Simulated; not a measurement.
# AlH7OSiSn: a few steps of dynamics

What does AlH7OSiSn do in its first 40 fs with a Nosé-Hoover thermostat, with the temperature set to 300 K?

Computed with an electronic-structure code, Gaussian basis. Level: revPBE/def2-SVP.

1 further run of the same task is left out (for a known fault of the program). Runs told in other sessions of the task aren't counted.

### 1 The geometry

The structure was relaxed beforehand with PBE0-D4 in a triple-zeta def2 set. Sn takes the def2 core potential; no spin-orbit term is included.

SMILES `O[SiH2][AlH][SnH3]`, 11 atoms, charge 0, spin multiplicity 1.

Atoms are counted from 1 here; the program's logs count them from 0.

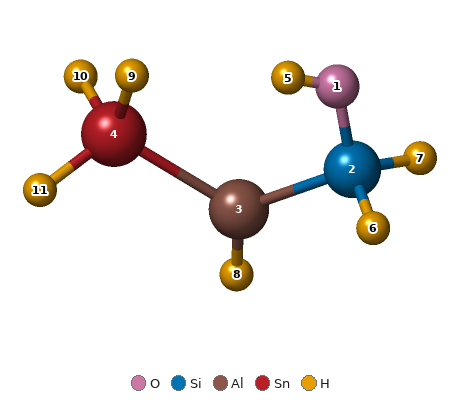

The structure; oxygen pink, silicon blue, aluminium brown, tin red, hydrogen amber; atoms are numbered from 1 in the order of the file.

### 2 The run

The input, in.yaml:

```yaml
crystal:
  periodic: [false, false, false]
  atoms:
    - {symbol: O, position_ang: [-0.255902, 2.337981, -0.064829]}
    - {symbol: Si, position_ang: [0.827000, 1.634423, 0.978116]}
    - {symbol: Al, position_ang: [1.035826, -0.772817, 0.485222]}
    - {symbol: Sn, position_ang: [-0.924731, -1.745328, -1.038524]}
    - {symbol: H, position_ang: [-1.031561, 1.826990, -0.301992]}
    - {symbol: H, position_ang: [0.405416, 1.829187, 2.401692]}
    - {symbol: H, position_ang: [2.095028, 2.393186, 0.803159]}
    - {symbol: H, position_ang: [2.198578, -1.718573, 1.015048]}
    - {symbol: H, position_ang: [-2.126491, -0.539021, -1.284840]}
    - {symbol: H, position_ang: [-0.412651, -2.213228, -2.603323]}
    - {symbol: H, position_ang: [-1.745213, -3.089802, -0.369029]}
basis:
  gaussian: {orbitals: def2-SVP}
magnetization: {spin_polarized: true, initial_magnetization: 0}
hamiltonian: {xc: {name: revPBE}}
md: {timestep: 2 fs, n_steps: 20, ensemble: nvt_nose_hoover, temperature: 300, initial_velocities: maxwell_boltzmann, seed: 223}
```

Run with:

```console
dft run in.yaml --threads 4 --pin off --events-out ev --progress --plain --max-ram 10444MiB
```

The log of the run (excerpt; [...] marks lines left out):

```text
Functional definition: revPBE
  name "revPBE"
  cite "Zhang & Yang, Phys. Rev. Lett. 80, 890 (1998) doi:10.1103/PhysRevLett.80.890"
  cite "Perdew, Burke & Ernzerhof, Phys. Rev. Lett. 77, 3865 (1996) doi:10.1103/PhysRevLett.77.3865"
[...]
1229 factors; their error is unknown
[...]
mean field -22458.12503605 eV, -825.3208724110 hartree, gradient 1.4e-5 eV, S^2 0.000000; 0 other end points of the search recorded, 0 dependent functions left out
[...]
reference -22458.12509894 eV, -825.3208747221 hartree; 32, 32 occupied and 79, 79 virtual orbitals, 1229 factors
md step     0: t =     0.00 fs  T =   300.0 K  F+E_penalty+E_count = -22458.12503605 eV  E_kin = 0.349002 eV  conserved = -22457.77603406 eV  (32 SCF iters)
[...]
md step     5: t =    10.00 fs  T =   155.3 K  F+E_penalty+E_count = -22457.94673696 eV  E_kin = 0.180719 eV  conserved = -22457.76638426 eV  (31 SCF iters)
[...]
md step    10: t =    20.00 fs  T =   132.7 K  F+E_penalty+E_count = -22457.91398181 eV  E_kin = 0.154360 eV  conserved = -22457.76158383 eV  (30 SCF iters)
[...]
md step    15: t =    30.00 fs  T =   260.5 K  F+E_penalty+E_count = -22458.07298340 eV  E_kin = 0.303054 eV  conserved = -22457.77618324 eV  (30 SCF iters)
[...]
md step    19: t =    38.00 fs  T =   237.7 K  F+E_penalty+E_count = -22458.03901908 eV  E_kin = 0.276558 eV  conserved = -22457.77373065 eV  (30 SCF iters)
[...]
md step    20: t =    40.00 fs  T =   224.2 K  F+E_penalty+E_count = -22458.01791687 eV  E_kin = 0.260780 eV  conserved = -22457.76991159 eV  (33 SCF iters)
Total energy: -22458.01797973 eV, -825.3169381637 hartree
Atom 0 at    -0.240968     2.276658    -0.085065 Å, force    -0.163096     0.992116    -0.775824 eV/Å
Atom 1 at     0.862314     1.664461     0.981772 Å, force     0.289823    -0.397250     1.260857 eV/Å
Atom 2 at     0.987781    -0.762581     0.521486 Å, force     0.035803    -0.203706     0.146131 eV/Å
Atom 3 at    -0.924943    -1.747623    -1.040289 Å, force    -0.158819     0.491559    -0.416168 eV/Å
Atom 4 at    -1.128001     1.950811    -0.212868 Å, force    -0.784752    -0.445400     0.086604 eV/Å
Atom 5 at     0.567333     2.014881     2.489888 Å, force     0.172321    -0.161677    -0.784509 eV/Å
Atom 6 at     2.082281     2.376733     0.529779 Å, force     0.497006     0.153637     0.165609 eV/Å
Atom 7 at     2.065524    -1.886199     0.915717 Å, force     0.154514     0.091980     0.101128 eV/Å
Atom 8 at    -2.449550    -0.879817    -1.034411 Å, force     0.090391    -0.093476     0.066326 eV/Å
Atom 9 at    -0.393481    -1.546474    -2.700233 Å, force    -0.014977    -0.047568     0.081543 eV/Å
Atom 10 at    -1.270944    -3.408522    -0.870704 Å, force    -0.118212    -0.380216     0.068303 eV/Å
Dipole moment:    -0.034365    -0.025534     0.227565 e Å
```

Wall time 37 s (4 threads of Arm Neoverse V2, shared host).

### 3 The trajectory

Step by step, with energies from the first frame:

| time (fs) | T (K) | potential (meV) | conserved (meV) | Si2–H7 (Å) |
| --- | --- | --- | --- | --- |
| 0.0 | 300 | 0.0 | 0.00 | 1.488 |
| 2.0 | 269 | 45.7 | 9.66 | 1.555 |
| 4.0 | 231 | 93.2 | 13.35 | 1.594 |
| 6.0 | 232 | 85.6 | 6.88 | 1.585 |
| 8.0 | 214 | 105.6 | 5.75 | 1.531 |
| 10.0 | 155 | 178.3 | 9.65 | 1.462 |
| 12.0 | 117 | 231.6 | 18.21 | 1.423 |
| 14.0 | 160 | 168.0 | 4.55 | 1.450 |
| 16.0 | 172 | 153.2 | 2.75 | 1.518 |
| 18.0 | 124 | 221.8 | 15.44 | 1.578 |
| 20.0 | 133 | 211.1 | 14.45 | 1.598 |
| 22.0 | 196 | 128.0 | 4.24 | 1.568 |
| 24.0 | 211 | 111.2 | 4.67 | 1.504 |
| 26.0 | 174 | 164.0 | 13.01 | 1.442 |
| 28.0 | 184 | 157.5 | 17.24 | 1.431 |
| 30.0 | 261 | 52.1 | -0.15 | 1.481 |
| 32.0 | 255 | 64.1 | 4.22 | 1.551 |
| 34.0 | 187 | 156.1 | 15.91 | 1.599 |
| 36.0 | 185 | 158.2 | 14.87 | 1.599 |
| 38.0 | 238 | 86.0 | 2.30 | 1.554 |
| 40.0 | 224 | 107.1 | 6.12 | 1.483 |

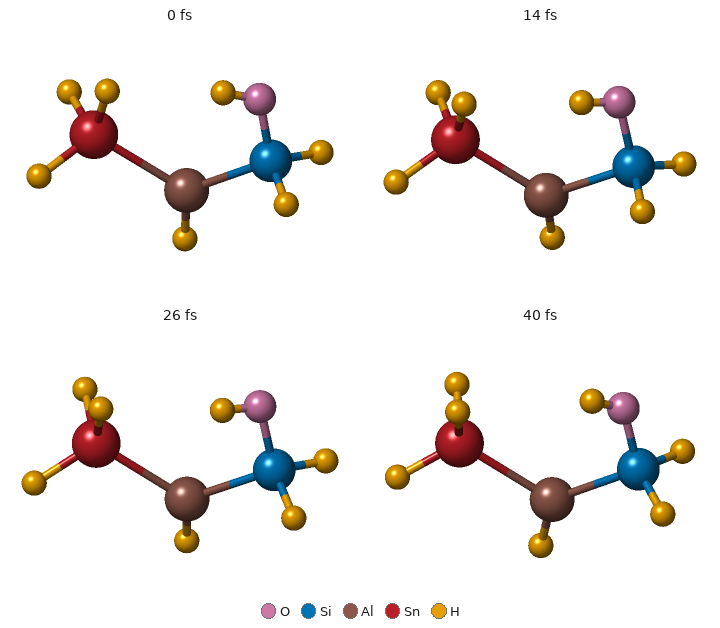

Four frames; sticks are those of the first frame.

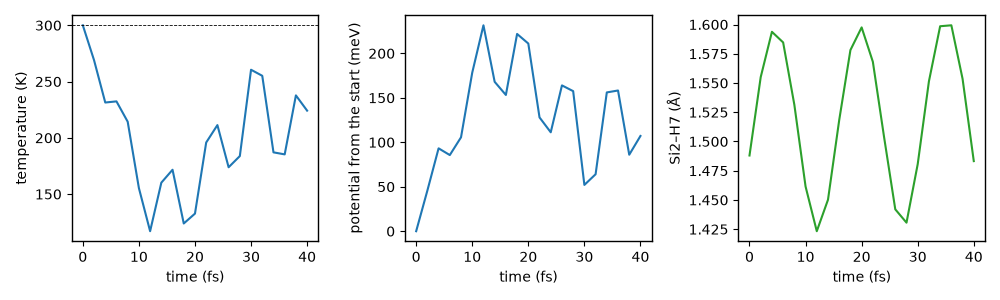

Temperature (the set value dashed), potential energy and the bond that swings most.

Positions (Å) and forces (eV/Å) at 40.0 fs:

```xyz
11

O    -0.241    2.277   -0.085   -0.163    0.992   -0.776
Si    0.862    1.664    0.982    0.290   -0.397    1.261
Al    0.988   -0.763    0.521    0.036   -0.204    0.146
Sn   -0.925   -1.748   -1.040   -0.159    0.492   -0.416
H    -1.128    1.951   -0.213   -0.785   -0.445    0.087
H     0.567    2.015    2.490    0.172   -0.162   -0.785
H     2.082    2.377    0.530    0.497    0.154    0.166
H     2.066   -1.886    0.916    0.155    0.092    0.101
H    -2.450   -0.880   -1.034    0.090   -0.093    0.066
H    -0.393   -1.546   -2.700   -0.015   -0.048    0.082
H    -1.271   -3.409   -0.871   -0.118   -0.380    0.068
```

### 4 Results

| quantity | value |
| --- | --- |
| length | 20 steps of 2.0 fs |
| temperature, first and last frame | 300, 224 K |
| temperature, second half | mean 204 K, from 133 to 261 K |
| swing of the potential | 232 meV |
| largest change of the conserved energy | 18.21 meV |
| range of Si2–H7 | 1.423 to 1.599 Å |

**Reading.** The temperature starts at 300 K and ranges from 117 to 300 K; in so small a system it swings widely. The conserved energy moves by 18.21 meV, 7.9 % of the potential's swing. Si2–H7 swings most, by 0.18 Å; no bond breaks. A run of 40 fs gives no averages.
